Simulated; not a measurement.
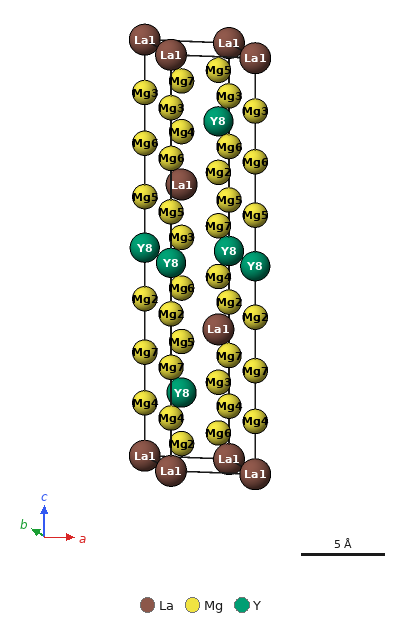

Figure 1. The structure (spheres-only view of the cell 3 times as large as that of the calculation, set on its symmetry axes, seen slightly off an axis; atoms are numbered from 1 in the order of the input). An atom can appear more than once, as a periodic image.

## Single-point calculation of LaYMg₆

LaYMg₆ (8 atoms in the cell), computed with DFT PBEsol, scalar-relativistic, plane waves, PAW, no spin polarisation.

The structure derives from a Materials Project entry. Figures and captions count atoms from 1; the log counts them from 0 in places.

**What the program printed**
```
basis.fft_grid_basis auto: the FFT boxes are laid along the combinations [[1, 0, -1], [0, 1, -1], [0, 0, 1]] of the cell's own vectors, 5.241, 5.241 and 9.101 Å long. The dense box has 36×36×64 points. Along the cell's own vectors, as sized, it would have 64×64×64, 3.16 times as many. Of the 12 symmetry operations that the crystal satisfies within crystal.symmetry.tolerance (time reversal apart; of a slab, those that keep its plane) the dense box along the cell's own vectors carries 12, and the one as laid loses 8 of those. basis.fft_grid_basis: typed keeps the cell's own vectors: state it where this run's energies or levels are differenced outside the engine with another run's, or held beside a run that keeps those vectors.
Engine: dft, aarch64-unknown-linux-gnu
Pseudopotentials: kind: paw
Pseudopotential: La, paw, valence charge 11, recommended cutoff 420 eV (normal), La.paw
Pseudopotential: Mg, paw, valence charge 10, recommended cutoff 420 eV (normal), Mg.paw
Pseudopotential: Y, paw, valence charge 11, recommended cutoff 420 eV (normal), Y.paw
Functional definition: PBEsol
  exchange = pbesol_x
  correlation = pbesol_c
Crystal: 8 atoms, lattice volume = 204.179 Å³
Basis set: ecut = 420 eV, 3995 PW (Γ), FFT grids on a1−a3, a2−a3, a3, exchange–correlation on 72×72×128 points (8 copies of the dense FFT grid, shifted against one another)
Bands: 50, of which v1, the nominal top of the filled ones, is band 41 counted from 1 (40 counted from 0)
Symmetry: 12 space group operations
Space group: R-3m (ITA 166), of the structure as read, at distance tolerance 5.9e-5 Å
k-points: 32 of 216
Non-local potential: La, projectors of the file, l = 0: 3, l = 1: 2, l = 2: 2, l = 3: 3
Non-local potential: Mg, projectors of the file, l = 0: 3, l = 1: 2, l = 2: 1
Non-local potential: Y, projectors of the file, l = 0: 3, l = 1: 2, l = 2: 2, l = 3: 1
PAW form: soft (Blöchl's): semilocal exchange-correlation on the pseudo side does not see the compensation charge
PAW frozen core: La, regenerated for the run's functional, and the local potential with it (the file was generated under x = pbe(κ = 0.804, μ = 0.2195149727645171), c = pbe(β = 0.06672455060314922))
PAW frozen core: Mg, regenerated for the run's functional, and the local potential with it (the file was generated under x = pbe(κ = 0.804, μ = 0.2195149727645171), c = pbe(β = 0.06672455060314922))
PAW frozen core: Y, regenerated for the run's functional, and the local potential with it (the file was generated under x = pbe(κ = 0.804, μ = 0.2195149727645171), c = pbe(β = 0.06672455060314922))
PAW one-centre angular grid: La, 590 points (default); XC on 64 Gauss nodes
PAW one-centre angular grid: Mg, 110 points (default); XC on 64 Gauss nodes
PAW one-centre angular grid: Y, 590 points (default); XC on 64 Gauss nodes
Initial density: superposition of atomic densities (neutral atoms: chi_scale 0, normalization atom), corrected by the library's trained network
Initial wavefunctions: pseudopotential atomic-orbital guess
Functional: x = pbesol(κ = 0.804, μ = 0.12345679012345678), c = pbesol(β = 0.046)
SCF iter   1: F=—  HF=-21429.520682 eV  |F-HF|=—  |Δ(HF+E_count)|=         —  Δρ=2.49e-3  dr2=7.52e-2  ethr=1.77e-3  ⟨swp⟩=6.6  Hψ=5951  notcnv=0
preconditioner: auto → Kerker (q_TF=auto, 2.343 Å⁻¹)  [metal: Δε(μ)=0.016 eV  Ē_g=3.431 eV  σ=0.100 eV  W_gap=0.09  n_scr=36 (ndim 8)  ℏωp=11.0 eV  f_vac=0.000  D(μ)=4.35/eV (n_scr^D=28)]
SCF iter   2: F=—  HF=-21429.513124 eV  |F-HF|=—  |Δ(HF+E_count)|=   7.56e-3  Δρ=1.21e-3  dr2=2.29e-2  ethr=9.17e-5  ⟨swp⟩=2.0  Hψ=2056  notcnv=0
SCF iter   3: F=—  HF=-21429.510711 eV  |F-HF|=—  |Δ(HF+E_count)|=   2.41e-3  Δρ=2.77e-4  dr2=8.49e-4  ethr=2.79e-5  ⟨swp⟩=2.0  Hψ=1667  notcnv=0
SCF iter   4: F=—  HF=-21429.510545 eV  |F-HF|=—  |Δ(HF+E_count)|=   1.65e-4  Δρ=9.60e-5  dr2=1.50e-4  ethr=1.04e-6  ⟨swp⟩=2.0  Hψ=1947  notcnv=0
SCF iter   5: F=—  HF=-21429.510528 eV  |F-HF|=—  |Δ(HF+E_count)|=   1.71e-5  Δρ=3.26e-5  dr2=4.58e-6  ethr=1.83e-7  ⟨swp⟩=2.0  Hψ=1814  notcnv=0
SCF iter   6: F=—  HF=-21429.510471 eV  |F-HF|=—  |Δ(HF+E_count)|=   5.67e-5  Δρ=8.40e-6  dr2=6.37e-7  ethr=5.58e-9  ⟨swp⟩=2.0  Hψ=2102  notcnv=0  defer=7
SCF iter   7: F=-21429.510471 eV  HF=-21429.510471 eV  |F-HF|=6.81e-9  |Δ(HF+E_count)|=   5.40e-8  Δρ=1.57e-6  dr2=1.16e-8  ethr=1.22e-10  ⟨swp⟩=11.0  Hψ=6905  notcnv=0
SCF 1 converged in 7 iterations: F = -21429.510471 eV  dr2 = 1.16e-8
  greatest PAW one-centre occupation: 1.000 electrons in one spin orbital (limit 2), on the Mg atom at site 4 (counted from 0), in its partial waves of l = 0
```

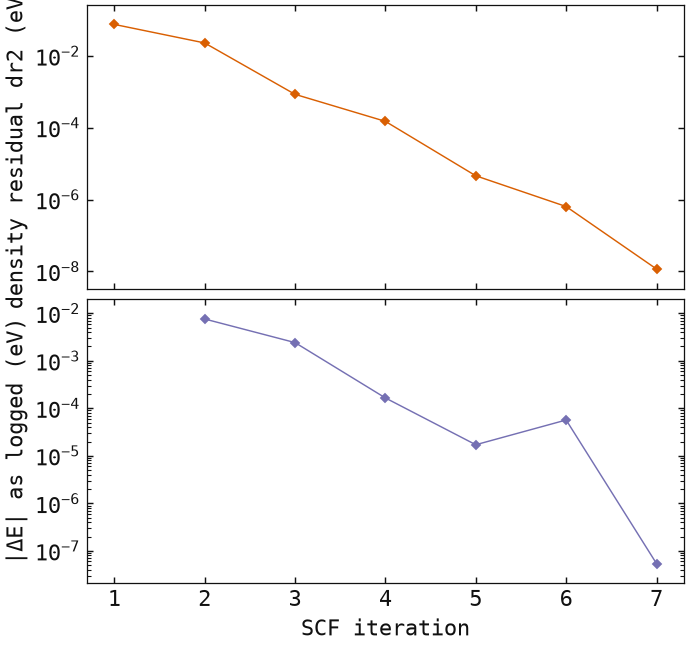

Figure 2. Convergence of the self-consistent field: density residual dr2 and size of the energy change against the SCF iteration. The residual falls at every step.

```
SCF converged after 7 iterations
Free energy (F): -21429.510471 eV
Harris-Foulkes:  -21429.510471 eV  (|F-HF|=6.81e-9)
Internal energy: -21429.488414 eV  (E = F + TS)
E sigma→0 (E₀):  -21429.499443 eV
Entropy (-TS):   -0.022057 eV (-2.757 meV/atom)
Fermi energy:    7.185853 eV
--- Per-component energies (eV) ---
  E_band       = -2264.499727
  E_kinetic    = 946.517776
  E_local      = -10699.663627  (includes V_loc(G=0)·N_el)
  E_nonlocal   = 725.794971
  E_hartree    = 3802.846761
  E_xc         = -478.586806
  E_vxc        = -563.905151  (∫ρ·V_xc dr)
  E_paw        = -9788.627306  (= ΣΔE_a)
  E_vpaw       = -278.937526  (= ΣTr[D̂ρ^β])
  E_aug_tail   = -0.000012  (compensation charges beyond the density's cutoff)
  E_ewald      = -5938.441627
  E_core_change = 0.671456  (= ΣΔE_core)
  E_smearing   = -0.022057  (= −TS)
  E_closure    = 0.000000  (closes the sum)
  Σ components = -21429.510471   (vs F -21429.510471, Δ=0.00e0)
--- Forces (eV/Å), atoms counted from 1 ---
  atom   1  La     0.00000000     0.00000000    -0.00000000
  atom   2  Mg     0.00000000    -0.00000000    -0.00337975
  atom   3  Mg    -0.00000000     0.00000000     0.00334951
  atom   4  Mg    -0.00000000    -0.00000000    -0.00334951
  atom   5  Mg     0.00000000     0.00000000     0.00337975
  atom   6  Mg     0.00000000     0.00000000    -0.01338266
  atom   7  Mg     0.00000000    -0.00000000     0.01338266
  atom   8  Y     -0.00000000     0.00000000    -0.00000000
  max |Σ_I F_I| component: 6.94e-18 eV/Å
--- Stress (GPa, compression-positive) ---
       -1.227390       0.000000      -0.000000
        0.000000      -1.227390      -0.000000
       -0.000000      -0.000000      -1.249963
  P = ⅓ Tr σ = -1.2349 GPa (-12.349 kbar)
--- Band table (eV; the first three rows and the last of 32) ---
  k-point 0: bands = ["-68.1705", "-68.1705", "-68.1232", "-68.1231", "-68.0946", "-68.0944", "-35.7399", "-35.1109", "-35.1109", "-35.1106", "-35.1106", "-35.1103", "-35.1101", "-35.0692", "-35.0692", "-35.0684", "-35.0684", "-35.0621", "-35.0613", "-35.0433", "-35.0420", "-35.0346", "-35.0346", "-35.0332", "-35.0332", "-25.7321", "-15.7758", "-15.7758", "-15.7757", "-9.4918", "-9.4510", "-9.4510", "1.1342", "3.2422", "3.3599", "6.2692", "6.2692", "6.4327", "6.4590", "6.4590", "7.9752", "7.9816", "7.9816", "8.2389", "8.3106", "8.3223", "8.3223", "8.6056", "8.6056", "8.6465"]
  k-point 1: bands = ["-68.1705", "-68.1705", "-68.1232", "-68.1231", "-68.0946", "-68.0944", "-35.7400", "-35.1109", "-35.1108", "-35.1107", "-35.1106", "-35.1103", "-35.1102", "-35.0692", "-35.0691", "-35.0685", "-35.0683", "-35.0620", "-35.0613", "-35.0432", "-35.0421", "-35.0346", "-35.0345", "-35.0331", "-35.0331", "-25.7316", "-15.7780", "-15.7763", "-15.7754", "-9.4895", "-9.4667", "-9.4545", "1.3769", "3.2894", "3.6866", "5.5646", "5.9318", "6.3906", "6.4371", "6.4660", "7.1961", "7.3971", "7.9517", "8.0438", "8.4066", "8.4375", "8.6449", "8.6518", "8.6936", "8.8451"]
  k-point 2: bands = ["-68.1705", "-68.1705", "-68.1231", "-68.1231", "-68.0945", "-68.0944", "-35.7403", "-35.1110", "-35.1109", "-35.1107", "-35.1106", "-35.1103", "-35.1103", "-35.0693", "-35.0691", "-35.0687", "-35.0682", "-35.0618", "-35.0614", "-35.0431", "-35.0423", "-35.0347", "-35.0341", "-35.0331", "-35.0330", "-25.7306", "-15.7825", "-15.7773", "-15.7749", "-9.4978", "-9.4848", "-9.4616", "2.0679", "3.6035", "4.3531", "4.4179", "5.0801", "5.9422", "6.3222", "6.6120", "6.7111", "6.9224", "7.9688", "8.2706", "8.4325", "8.6925", "8.7454", "8.7882", "8.8048", "8.8658"]
  k-point 31: bands = ["-68.1705", "-68.1705", "-68.1232", "-68.1231", "-68.0946", "-68.0944", "-35.7399", "-35.1108", "-35.1108", "-35.1107", "-35.1107", "-35.1103", "-35.1102", "-35.0691", "-35.0691", "-35.0684", "-35.0684", "-35.0624", "-35.0609", "-35.0433", "-35.0421", "-35.0346", "-35.0346", "-35.0332", "-35.0332", "-25.7321", "-15.7758", "-15.7758", "-15.7757", "-9.4921", "-9.4510", "-9.4510", "1.5930", "1.8893", "5.0806", "5.3183", "6.4092", "6.4092", "6.5713", "6.5713", "7.5591", "7.5591", "7.5983", "7.5983", "7.8597", "8.3818", "8.5884", "8.7688", "8.7688", "8.8867"]
```

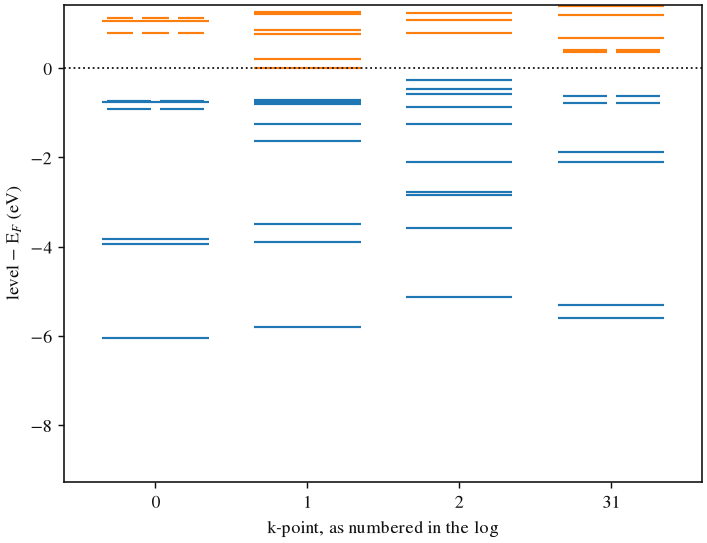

Figure 3. Kohn–Sham levels near the Fermi level (dotted) at the few k-points that the log prints; levels within 0.02 eV of each other stand side by side. The system is metallic on the full mesh.

This output came from the following input.

**Input file**
```yaml
crystal:
  lattice:
    - [2.62050173, 1.51294738, 8.58325742]
    - [-2.62050173, 1.51294738, 8.58325742]
    - [0.0, -3.02589476, 8.58325742]
  atoms:
    - { symbol: La, position: [0.0, 0.0, 0.0] }
    - { symbol: Mg, position: [0.37733876, 0.37733876, 0.37733876] }
    - { symbol: Mg, position: [0.87292602, 0.87292602, 0.87292602] }
    - { symbol: Mg, position: [0.12707398, 0.12707398, 0.12707398] }
    - { symbol: Mg, position: [0.62266124, 0.62266124, 0.62266124] }
    - { symbol: Mg, position: [0.75106463, 0.75106463, 0.75106463] }
    - { symbol: Mg, position: [0.24893537, 0.24893537, 0.24893537] }
    - { symbol: "Y", position: [0.5, 0.5, 0.5] }
basis:
  ecutwfc: 420
kpoints:
  mp_grid: { grid: [6, 6, 6] }
hamiltonian:
  xc: pbesol
scf:
  occupations: { method: gaussian, width: 0.1 }
output:
  forces: true
  stress: true
  eigenvalues: true
```

Run as:
```bash
dft run input.yaml --threads 8 --pin off --max-ram 14336MiB --backend cpu --events-out ev --progress --plain --runs-dir out
```

**Summary**

```csv
quantity,value
outcome,converged
space group (tolerance 0.01 Å),R-3m (166)
electrons treated,82
free energy,−21429.5105 eV
Fermi energy,7.186 eV
gap on the k-point mesh,none (metallic)
pressure,−1.23 GPa
largest force (length of the vector),0.013 eV/Å
hardware,"8 threads of Arm Neoverse V1, 24 GiB of memory available, shared host"
wall time,2.4 s (CPU time 16 s)
peak memory,0.88 GiB
```
